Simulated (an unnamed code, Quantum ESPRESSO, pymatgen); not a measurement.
**SrTiO3: a ladder of relaxations against experiment**

A determination of SrTiO3 (doi:10.1007/s002690000103, 2000; from the Crystallography Open Database) has the symmetry Pm-3m by its coordinates and, in the standard setting, a = 3.9053 Å; the temperature isn't stated. Of 2 other database entries left by a screen for date, conditions and known doubts (one for each paper, copies merged, outliers from papers on other subjects dropped), 2 agree within 0.3 % on the edges; their volumes differ by -0.5 to 0.0 %. An edge of 3.905 Å at 300 K is reported in pmc:4588568. The database also has entries of this formula in I4/mcm, which weren't examined. The runs start from another database entry of the same phase, one of these (a = 3.8990 Å). The calculations give a static lattice, without the thermal and zero-point expansion that the measured cell holds, so a cell somewhat smaller than measured can be the better one. How near does each level of theory come, and at what cost?

Method: plane-wave DFT, scalar-relativistic, without spin-orbit coupling; levels PBE, PBEsol, RPBE, r2SCAN, PBE-D3(BJ), PBE-D4 and r2SCAN+rVV10, program as each step says, in the unnamed code.

## Step 1: The starting structure

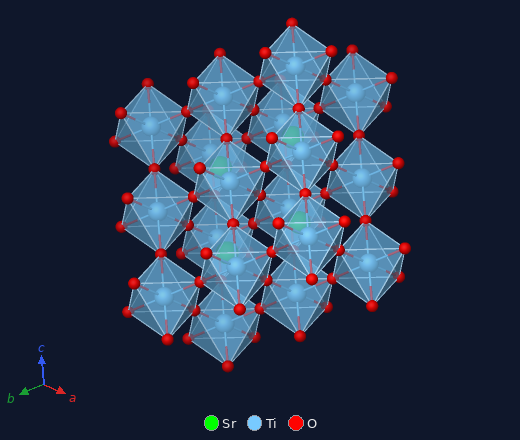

The cell as given, from a free direction (strontium green, titanium blue, oxygen red). 1×2×2 cells are drawn. Some periodic images of atoms are drawn too.

## Step 2: PBE, the base run

PBE is the base level; it sets the cell against which the other runs are read. The cutoff is 420 eV.

File input.yaml:

```yaml
crystal:
  lattice:
    - [3.899, 0.0, 0.0]
    - [0.0, 3.899, 0.0]
    - [0.0, 0.0, 3.899]
  atoms:
    - { symbol: Sr, position: [0.5, 0.5, 0.5] }
    - { symbol: Ti, position: [0.0, 0.0, 0.0] }
    - { symbol: O, position: [0.5, 0.0, 0.0] }
    - { symbol: O, position: [0.0, 0.5, 0.0] }
    - { symbol: O, position: [0.0, 0.0, 0.5] }
kpoints:
  mp_grid: { grid: [7, 7, 7] }
scf:
  occupations: { method: fermi_dirac, width: 0.05 }
hamiltonian:
  xc: pbe
  pseudopotentials: { kind: paw, paw: { folder: soft_1 } }
relax:
  f_tol: 0.01
  max_steps: 60
  cell: { stress_tol: 0.02 }
output:
  forces: true
  stress: true
  write_density: true
  write_potential: true
  elf: true
  volumetric_format: npy
```

On the command line:

```console
> dft run input.yaml --threads 4 --pin off --max-ram 10240MiB --backend cpu --events-out ev --progress --plain --runs-dir out
```

Numbers of over 12 decimals in the logs are rounded to 6 here.

What it wrote:

```text
Engine: dft, aarch64-unknown-linux-gnu
Pseudopotentials: kind: paw
Pseudopotential: Sr, paw, valence charge 10, recommended cutoff 420 eV (normal), soft_1/Sr.paw
Pseudopotential: Ti, paw, valence charge 12, recommended cutoff 420 eV (normal), soft_1/Ti.paw
Pseudopotential: O, paw, valence charge 6, recommended cutoff 420 eV (normal), soft_1/O.paw
Functional definition: PBE
  parameter kappa = 0.804
  parameter beta = 0.066725
  exchange = pbe_x(kappa = kappa, mu = beta*pi^2/3)
  correlation = pbe_c(beta = beta)
Crystal: 5 atoms, lattice volume = 59.273 Å³
Basis set: ecut = 420 eV, 1189 PW (Γ), exchange–correlation on 54×54×54 points (8 copies of the dense FFT grid, shifted against one another)
Bands: 25, of which v1, the nominal top of the filled ones, is band 20 counted from 1 (19 counted from 0)
Symmetry: 48 space group operations
Space group: Pm-3m (ITA 221), of the structure as read, at distance tolerance 3.9e-5 Å
k-points: 20 of 343
Non-local potential: Sr, projectors of the file, l = 0: 3, l = 1: 2, l = 2: 2
Non-local potential: Ti, projectors of the file, l = 0: 3, l = 1: 2, l = 2: 3, l = 3: 1
Non-local potential: O, projectors of the file, l = 0: 2, l = 1: 2, l = 2: 1
PAW form: soft (Blöchl's): semilocal exchange-correlation on the pseudo side does not see the compensation charge
PAW one-centre angular grid: Sr, 110 points (default); XC on 64 Gauss nodes
PAW one-centre angular grid: Ti, 590 points (default); XC on 64 Gauss nodes
PAW one-centre angular grid: O, 110 points (default); XC on 64 Gauss nodes
Initial density: superposition of atomic densities (chi_scale 0.1, normalization cell, long waves kept (reshape's long-wave potential 0.00 eV rms))
Initial wavefunctions: pseudopotential atomic-orbital guess
Functional: x = pbe(κ = 0.804, μ = 0.219515), c = pbe(β = 0.066725)
SCF iter   1: F=—  HF=-7754.621318 eV  |F-HF|=—  |Δ(HF+E_count)|=         —  Δρ=4.96e-2  dr2=1.40e0  ethr=3.10e-3  ⟨swp⟩=7.5  Hψ=2560  notcnv=0
preconditioner: auto → Resta (q_TF=auto, 2.555 Å⁻¹)  ε∞=5.2  [insulator: Δε(μ)=2.297 eV  Ē_g=12.906 eV  σ=0.050 eV  W_gap=1.00  n_scr=18 (ndim 8)  ℏωp=26.4 eV  f_vac=0.000  D(μ)=0.00/eV (n_scr^D=0)  ε∞_Penn≈5.2]
SCF iter   2: F=—  HF=-7754.520293 eV  |F-HF|=—  |Δ(HF+E_count)|=   1.01e-1  Δρ=2.88e-2  dr2=5.35e-1  ethr=3.10e-3  ⟨swp⟩=2.1  Hψ=746  notcnv=0  defer=16
SCF iter   3: F=—  HF=-7754.482922 eV  |F-HF|=—  |Δ(HF+E_count)|=   3.74e-2  Δρ=6.10e-3  dr2=1.05e-2  ethr=1.34e-3  ⟨swp⟩=2.5  Hψ=1052  notcnv=0  defer=16
SCF iter   4: F=—  HF=-7754.488123 eV  |F-HF|=—  |Δ(HF+E_count)|=   5.20e-3  Δρ=2.38e-3  dr2=2.31e-3  ethr=2.63e-5  ⟨swp⟩=2.1  Hψ=863  notcnv=0  defer=16
SCF iter   5: F=—  HF=-7754.489173 eV  |F-HF|=—  |Δ(HF+E_count)|=   1.05e-3  Δρ=3.44e-4  dr2=6.23e-5  ethr=5.77e-6  ⟨swp⟩=2.3  Hψ=810  notcnv=0  defer=16
SCF iter   6: F=—  HF=-7754.489874 eV  |F-HF|=—  |Δ(HF+E_count)|=   7.00e-4  Δρ=1.06e-4  dr2=8.26e-6  ethr=1.56e-7  ⟨swp⟩=2.0  Hψ=880  notcnv=0  defer=16
SCF iter   7: F=—  HF=-7754.489878 eV  |F-HF|=—  |Δ(HF+E_count)|=   4.00e-6  Δρ=2.18e-5  dr2=3.16e-7  ethr=2.06e-8  ⟨swp⟩=2.4  Hψ=804  notcnv=0  defer=16
SCF iter   8: F=-7754.489878 eV  HF=-7754.489878 eV  |F-HF|=2.44e-9  |Δ(HF+E_count)|=   1.78e-7  Δρ=5.09e-6  dr2=1.31e-8  ethr=2.50e-10  ⟨swp⟩=10.0  Hψ=3593  notcnv=0
SCF 1 converged in 8 iterations: F = -7754.489878 eV  dr2 = 1.31e-8
  greatest PAW one-centre occupation: 0.999 electrons in one spin orbital (limit 2), on the Ti atom at site 1 (counted from 0), in its partial waves of l = 0
relax step   1: F+E_penalty+E_count = -7754.48987786 eV  Δ(F+E_penalty+E_count) = +0.000e0 eV  max|allowed force component| = 3.418e-29 eV/Å  Δτ_max = 0.0000 Å  P = +5.224 GPa  Ω = 59.273 Å³  (8 SCF iters, dr2 threshold 1.00e-7 eV, accepted)
[...]
relax step   2: F+E_penalty+E_count = -7754.51323331 eV  Δ(F+E_penalty+E_count) = -2.336e-2 eV  max|allowed force component| = 1.567e-29 eV/Å  Δτ_max = 0.0000 Å  P = +0.474 GPa  Ω = 60.795 Å³  energy of the carried Pulay correction = -3.223e-3 eV  (6 SCF iters, dr2 threshold 5.00e-7 eV, accepted)
[...]
relax step   3: F+E_penalty+E_count = -7754.51314724 eV  Δ(F+E_penalty+E_count) = +8.607e-5 eV  max|allowed force component| = 7.050e-30 eV/Å  Δτ_max = 0.0000 Å  P = +0.020 GPa  Ω = 60.951 Å³  energy of the carried Pulay correction = -3.549e-3 eV  (6 SCF iters, dr2 threshold 5.00e-7 eV, accepted)
[...]
relax step   4: F+E_penalty+E_count = -7754.51732643 eV  Δ(F+E_penalty+E_count) = -4.179e-3 eV  max|allowed force component| = 3.427e-30 eV/Å  Δτ_max = 0.0000 Å  P = +0.146 GPa  Ω = 60.951 Å³  stress off target by 1.46e-1 GPa  SCF on the basis re-selected at this cell (its energy is not comparable with the rows above)  (7 SCF iters)
[...]
relax step   5: F+E_penalty+E_count = -7754.51724423 eV  Δ(F+E_penalty+E_count) = +8.220e-5 eV  max|allowed force component| = 1.140e-29 eV/Å  Δτ_max = 0.0000 Å  P = +0.004 GPa  Ω = 61.001 Å³  energy of the carried Pulay correction = -1.056e-4 eV  (6 SCF iters, dr2 threshold 5.31e-8 eV, accepted)
[...]
relax step   6: F+E_penalty+E_count = -7754.51733899 eV  Δ(F+E_penalty+E_count) = -9.476e-5 eV  max|allowed force component| = 4.122e-30 eV/Å  Δτ_max = 0.0000 Å  P = +0.005 GPa  Ω = 61.001 Å³  stress off target by 4.63e-3 GPa  SCF on the basis re-selected at this cell (its energy is not comparable with the rows above)  (8 SCF iters)
basis re-selected at this cell: Δ(F+E_penalty+E_count) = -9.476e-5 eV, ΔP = +0.001 GPa vs the last step (what re-selecting the basis moved, of the pressure what is left beyond the Pulay correction that the steps carried, after the strain that the cell walked since its last selection, with what the two solves' SCF thresholds leave and, on support functions, any second-order correction that the steps lacked; it is no m [...]
SCF converged after 8 iterations
Free energy (F): -7754.517339 eV
Harris-Foulkes:  -7754.517339 eV  (|F-HF|=4.55e-12)
Internal energy: -7754.517339 eV  (E = F + TS)
E sigma→0 (E₀):  -7754.517339 eV
Fermi energy:    10.551410 eV
--- Per-component energies (eV) ---
  E_band       = -219.382714
  E_kinetic    = 1019.538130
  E_local      = -2486.159640  (includes V_loc(G=0)·N_el)
  E_nonlocal   = 446.597601
  E_hartree    = 860.954388
  E_xc         = -509.806980
  E_vxc        = -579.875457  (∫ρ·V_xc dr)
  E_paw        = -4217.495362  (= ΣΔE_a)
  E_vpaw       = -341.394354  (= ΣTr[D̂ρ^β])
  E_aug_tail   = 0.002211  (compensation charges beyond the density's cutoff)
  E_ewald      = -2868.147687
  E_smearing   = -0.000000  (= −TS)
  E_closure    = -0.000000  (closes the sum)
  Σ components = -7754.517339   (vs F -7754.517339, Δ=0.00e0)
--- Forces (eV/Å), atoms counted from 1 ---
  atom   1  Sr    -0.00000000     0.00000000    -0.00000000
  atom   2  Ti     0.00000000    -0.00000000    -0.00000000
  atom   3  O     -0.00000000     0.00000000     0.00000000
  atom   4  O      0.00000000    -0.00000000    -0.00000000
  atom   5  O      0.00000000    -0.00000000     0.00000000
  max |Σ_I F_I| component: 1.09e-29 eV/Å
--- Stress (GPa, compression-positive) ---
        0.004632      -0.000000       0.000000
       -0.000000       0.004632       0.000000
        0.000000       0.000000       0.004632
  P = ⅓ Tr σ = 0.0046 GPa (0.046 kbar)
--- Band table (eV; the first three rows and the last of 20) ---
  k-point 0: bands = [... 16 lower, 8.5016, 9.2767, 9.2767, 9.2767, 11.4747, 11.4747, 11.4747, 13.8091, ... 1 higher]
  k-point 1: bands = [... 16 lower, 8.3362, 8.7004, 9.1604, 9.1604, 11.5027, 11.8980, 11.8980, 13.8118, ... 1 higher]
  k-point 2: bands = [... 16 lower, 7.7916, 8.0034, 9.0094, 9.0094, 11.5675, 12.6805, 12.6805, 13.8162, ... 1 higher]
  k-point 19: bands = [... 16 lower, 6.0284, 9.4835, 9.4835, 9.5673, 13.8551, 13.8701, 13.8701, 16.7205, ... 1 higher]
--- Relaxed structure (4 steps of the walk, 4 accepted, 2 SCFs on fresh bases) ---
  F+E_penalty+E_count = -7754.51733899 eV   max|allowed force component| = 4.122e-30 eV/Å   (the final SCF, on the basis selected at the relaxed cell)
  cell:  # Å, volume = 61.0013 Å³
    - [3.936525, 0, 0]
    - [0, 3.936525, 0]
    - [0, 0, 3.936525]
  atoms:
    - { symbol: Sr, position: [0.5, 0.5, 0.5] }
    - { symbol: Ti, position: [0, 0, 0] }
    - { symbol: O, position: [0.5, 0, 0] }
    - { symbol: O, position: [0, 0.5, 0] }
    - { symbol: O, position: [0, 0, 0.5] }
```

Elapsed: 4 s, on 4 threads of Arm Neoverse V1, shared host; peak memory 0.37 GiB.

The steps of the relaxation:

```tsv
step	energy less that of the first step (eV)	largest force component (eV/Å)	pressure (GPa)	volume (Å³)
1	0.0000	0.0000	5.22	59.27
2	-0.0234	0.0000	0.47	60.80
3	-0.0233	0.0000	0.02	60.95
4*	-0.0274	0.0000	0.15	60.95
5	-0.0274	0.0000	0.00	61.00
6*	-0.0275	0.0000	0.00	61.00
```

Relaxation steps marked * repeat the geometry before them on a plane-wave basis chosen anew for their cell, so energy and pressure can jump there.

The run keeps the 48 symmetry operations that it works with, so distortions that break them were not tested.

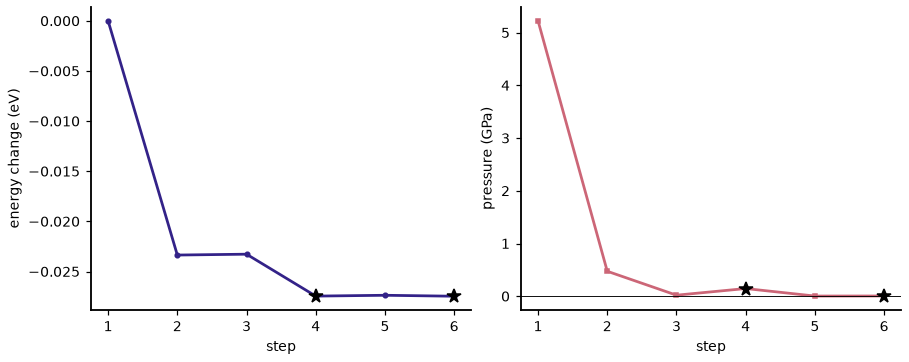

Energy and pressure along the relaxation. Stars mark steps on a basis chosen anew.

```tsv
conventional cell, symmetrised	before	after	change
a (Å)	3.899	3.937	+1.0 %
b (Å)	3.899	3.937	+1.0 %
c (Å)	3.899	3.937	+1.0 %
volume (Å³/atom)	11.85	12.20	+2.9 %
```

The relaxed structure:

```
Sr Ti O
1.0
     3.93653    0.00000    0.00000
     0.00000    3.93653    0.00000
     0.00000    0.00000    3.93653
Sr Ti O
1 1 3
Direct
  0.50000 0.50000 0.50000
  0.00000 0.00000 0.00000
  0.50000 0.00000 0.00000
  0.00000 0.50000 0.00000
  0.00000 0.00000 0.50000
```

Conventional cell: a = 3.9365 Å (+0.80 %); volume 12.200 Å³ an atom.

PBE: volume error +2.4 %.

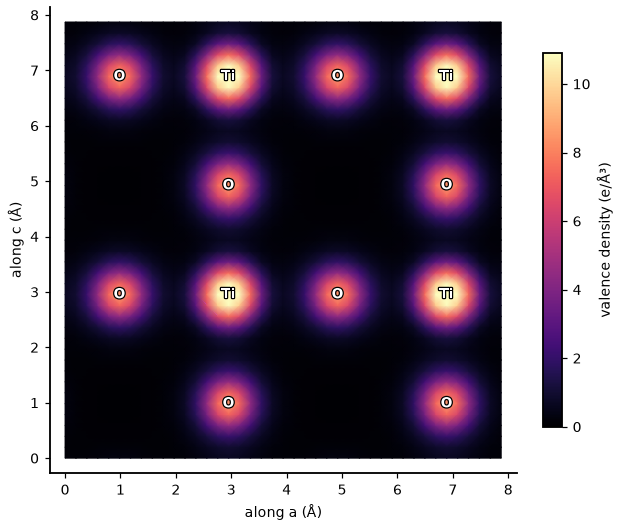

Valence density in the ac plane at fractional y = 1.000, with atoms of Ti and O within 0.2 Å of it. It is the smooth field of the valence electrons, not physical close to the nuclei. The map starts off the cell's origin, so that atoms lie inside it.

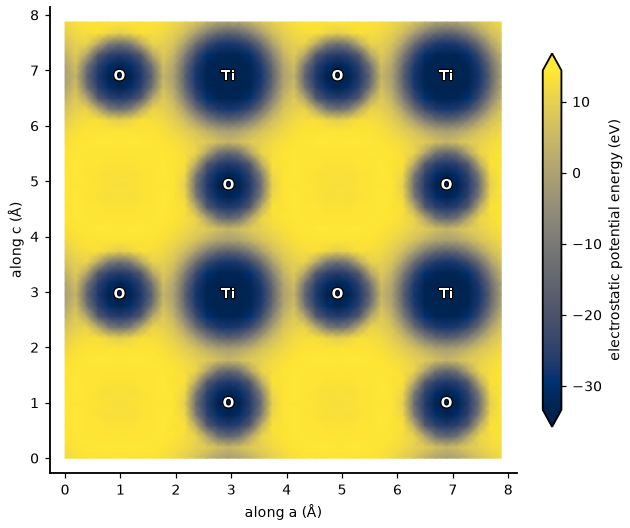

Electrostatic potential energy in the ac plane at fractional y = 1.000, with atoms of Ti and O within 0.2 Å of it. With pseudopotentials it is smooth inside the atoms' cores, unlike the true potential. The map starts off the cell's origin, so that atoms lie inside it.

## Step 3: PBEsol

PBEsol weakens the gradient correction of PBE to suit densely packed solids, so it should fall between LDA and PBE.

input.yaml, the sections that differ from step 2:

```yaml
hamiltonian:
  xc: pbesol
  pseudopotentials: { kind: paw, paw: { folder: soft_1 }, xc_functional: pbe }
output:
  forces: true
  stress: true
# crystal, kpoints, scf, relax: as in step 2
```

What it wrote:

```text
[...]
Crystal: 5 atoms, lattice volume = 59.273 Å³
Basis set: ecut = 420 eV, 1189 PW (Γ), exchange–correlation on 54×54×54 points (8 copies of the dense FFT grid, shifted against one another)
Bands: 25, of which v1, the nominal top of the filled ones, is band 20 counted from 1 (19 counted from 0)
Symmetry: 48 space group operations
[...]
k-points: 20 of 343
[...]
P = ⅓ Tr σ = -0.0004 GPa (-0.004 kbar)
--- Relaxed structure (4 steps of the walk, 4 accepted, 2 SCFs on fresh bases) ---
[...]
cell:  # Å, volume = 58.9282 Å³
    - [3.891417, 0, 0]
    - [0, 3.891417, 0]
    - [0, 0, 3.891417]
  atoms:
    - { symbol: Sr, position: [0.500000, 0.500000, 0.500000] }
    - { symbol: Ti, position: [0, 0, 0] }
    - { symbol: O, position: [0.500000, 0, 0] }
    - { symbol: O, position: [0, 0.500000, 0] }
    - { symbol: O, position: [0, 0, 0.500000] }
[key lines of the parts left out:]
SCF converged after 8 iterations
Free energy (F): -7657.273726 eV
Fermi energy:    10.895740 eV
```

It took 3.6 s on 4 threads; peak memory 0.37 GiB.

The PAW files were generated with PBE; the program regenerates their frozen core and local potential for this functional.

Conventional cell: a = 3.8914 Å (-0.36 %); volume 11.786 Å³ an atom.

PBEsol: volume error -1.1 %, against +2.4 % for PBE; the edges move by 1.15 % at most.

## Step 4: RPBE

RPBE strengthens the exchange enhancement, which loosens bonds further than PBE does.

input.yaml: that of step 3 with these lines changed.

```diff
@@ -16,4 +16,4 @@
 hamiltonian:
-  xc: pbesol
-  pseudopotentials: { kind: paw, paw: { folder: soft_1 }, xc_functional: pbe }
+  xc: rpbe
+  pseudopotentials: { kind: paw, paw: { folder: soft_1 } }
 relax:
```

What it wrote:

```text
[...]
Crystal: 5 atoms, lattice volume = 59.273 Å³
Basis set: ecut = 420 eV, 1189 PW (Γ), exchange–correlation on 54×54×54 points (8 copies of the dense FFT grid, shifted against one another)
Bands: 25, of which v1, the nominal top of the filled ones, is band 20 counted from 1 (19 counted from 0)
Symmetry: 48 space group operations
[...]
k-points: 20 of 343
[...]
P = ⅓ Tr σ = 0.0093 GPa (0.093 kbar)
--- Relaxed structure (5 steps of the walk, 5 accepted, 2 SCFs on fresh bases) ---
[...]
cell:  # Å, volume = 62.6568 Å³
    - [3.971818, 0, 0]
    - [0, 3.971818, 0.0]
    - [0, 0.0, 3.971818]
  atoms:
    - { symbol: Sr, position: [0.500000, 0.500000, 0.500000] }
    - { symbol: Ti, position: [0, 0, 0] }
    - { symbol: O, position: [0.500000, 0, 0] }
    - { symbol: O, position: [0, 0.500000, 0] }
    - { symbol: O, position: [0, 0, 0.500000] }
[key lines of the parts left out:]
SCF converged after 9 iterations
Free energy (F): -7770.641761 eV
Fermi energy:    10.340378 eV
```

The job ended after 4.3 s (4 threads; peak memory 0.37 GiB).

Conventional cell: a = 3.9718 Å (+1.70 %); volume 12.531 Å³ an atom.

RPBE: volume error +5.2 %, against +2.4 % for PBE; the edges move by 0.90 % at most.

## Step 5: r2SCAN

The meta-GGA r2SCAN adds the kinetic-energy density and is more flexible than a GGA; it wants a higher cutoff. The cutoff is 500 eV.

input.yaml: that of step 4 with these lines changed.

```diff
@@ -16,3 +16,3 @@
 hamiltonian:
-  xc: rpbe
+  xc: r2scan
   pseudopotentials: { kind: paw, paw: { folder: soft_1 } }
```

What it wrote:

```text
[...]
Crystal: 5 atoms, lattice volume = 59.273 Å³
Basis set: ecut = 500 eV, 1503 PW (Γ), exchange–correlation on 120×120×120 points (64 copies of the dense FFT grid, shifted against one another)
Bands: 25, of which v1, the nominal top of the filled ones, is band 20 counted from 1 (19 counted from 0)
Symmetry: 48 space group operations
[...]
k-points: 20 of 343
[...]
P = ⅓ Tr σ = -0.0018 GPa (-0.018 kbar)
--- Relaxed structure (3 steps of the walk, 3 accepted, 1 SCFs on fresh bases) ---
[...]
cell:  # Å, volume = 59.6633 Å³
    - [3.907532, 0, 0]
    - [0, 3.907532, 0]
    - [0, 0, 3.907532]
  atoms:
    - { symbol: Sr, position: [0.5, 0.5, 0.5] }
    - { symbol: Ti, position: [0, 0, 0] }
    - { symbol: O, position: [0.5, 0, 0] }
    - { symbol: O, position: [0, 0.5, 0] }
    - { symbol: O, position: [0, 0, 0.5] }
[key lines of the parts left out:]
SCF converged after 7 iterations
Free energy (F): -7774.738278 eV
Fermi energy:    10.734417 eV
```

It took 5 s on 4 threads; peak memory 0.49 GiB; 18 s of CPU time.

The PAW files were generated with PBE; the program regenerates their frozen core for this functional.

Conventional cell: a = 3.9075 Å (+0.06 %); volume 11.933 Å³ an atom.

r2SCAN: volume error +0.2 %, against +2.4 % for PBE; the edges move by 0.74 % at most.

## Step 6: PBE (QE, GBRV)

PBE is run once more in Quantum ESPRESSO, as an independent check.

File pw.in:

```
&control
  calculation = 'vc-relax'
  pseudo_dir = './'
  outdir = './tmp'
  disk_io = 'none'
  tstress = .true.
  tprnfor = .true.
  forc_conv_thr = 3.89e-04
  etot_conv_thr = 1.0e-4
  nstep = 60
/
&system
  ibrav = 0
  nat = 5
  ntyp = 3
  ecutwfc = 40
  ecutrho = 240
  occupations = 'smearing'
  smearing = 'fd'
  degauss = 0.00367
/
&electrons
  conv_thr = 2.5e-08
  mixing_beta = 0.4
  electron_maxstep = 120
/
&ions
/
&cell
  press_conv_thr = 0.15
/
ATOMIC_SPECIES
  Sr 87.620 sr_pbe_v1.uspp.F.UPF
  Ti 47.867 ti_pbe_v1.4.uspp.F.UPF
  O 15.999 o_pbe_v1.2.uspp.F.UPF
CELL_PARAMETERS angstrom
  3.89900000 0.00000000 0.00000000
  0.00000000 3.89900000 0.00000000
  0.00000000 0.00000000 3.89900000
ATOMIC_POSITIONS crystal
  Sr 0.50000000 0.50000000 0.50000000
  Ti 0.00000000 0.00000000 0.00000000
  O 0.50000000 0.00000000 0.00000000
  O 0.00000000 0.50000000 0.00000000
  O 0.00000000 0.00000000 0.50000000
K_POINTS automatic
  7 7 7 0 0 0
```

On the command line:

```console
> OMP_NUM_THREADS=1 mpirun -n 4 pw.x -nk 4 -in pw.in > pw.x.log
```

What it wrote:

```text
Program PWSCF v.7.5 starts

     This program is part of the open-source Quantum ESPRESSO suite
     for quantum simulation of materials; please cite
         "P. Giannozzi et al., J. Phys.:Condens. Matter 21 395502 (2009);
         "P. Giannozzi et al., J. Phys.:Condens. Matter 29 465901 (2017);
         "P. Giannozzi et al., J. Chem. Phys. 152 154105 (2020);
          URL
     in publications or presentations arising from this work. More details at

[...]
0.00000000   0.00000282   0.00000000            0.00        0.41        0.00
   0.00000000   0.00000000   0.00000282            0.00        0.00        0.41

     Message from routine punch:
     Nothing written, as per user request (disk_io='none')

     [... timings left out ...]
=------------------------------------------------------------------------------=
   JOB DONE.
=------------------------------------------------------------------------------=
[key lines of the parts left out:]
!    total energy              =    -287.01382482 Ry
the Fermi energy is    10.6321 ev
convergence has been achieved in  13 iterations
```

Conventional cell: a = 3.9378 Å (+0.83 %); volume 12.212 Å³ an atom.

PBE (QE, GBRV): volume error +2.5 %, against +2.4 % for PBE; the edges move by 0.03 % at most.

(Continued in part 2 of 2.)

[Logs are printed without paths, hosts, clocks, repeated set-up lines and the standing remarks that a program may print on its own settings, such as how far it seeks lower states.]

[Hosts, paths, dates, database ids (printed as entryN), source tags and the programs' standing remarks are cut or masked in the printed files.]

[Quantum ESPRESSO's closing line is left out.]
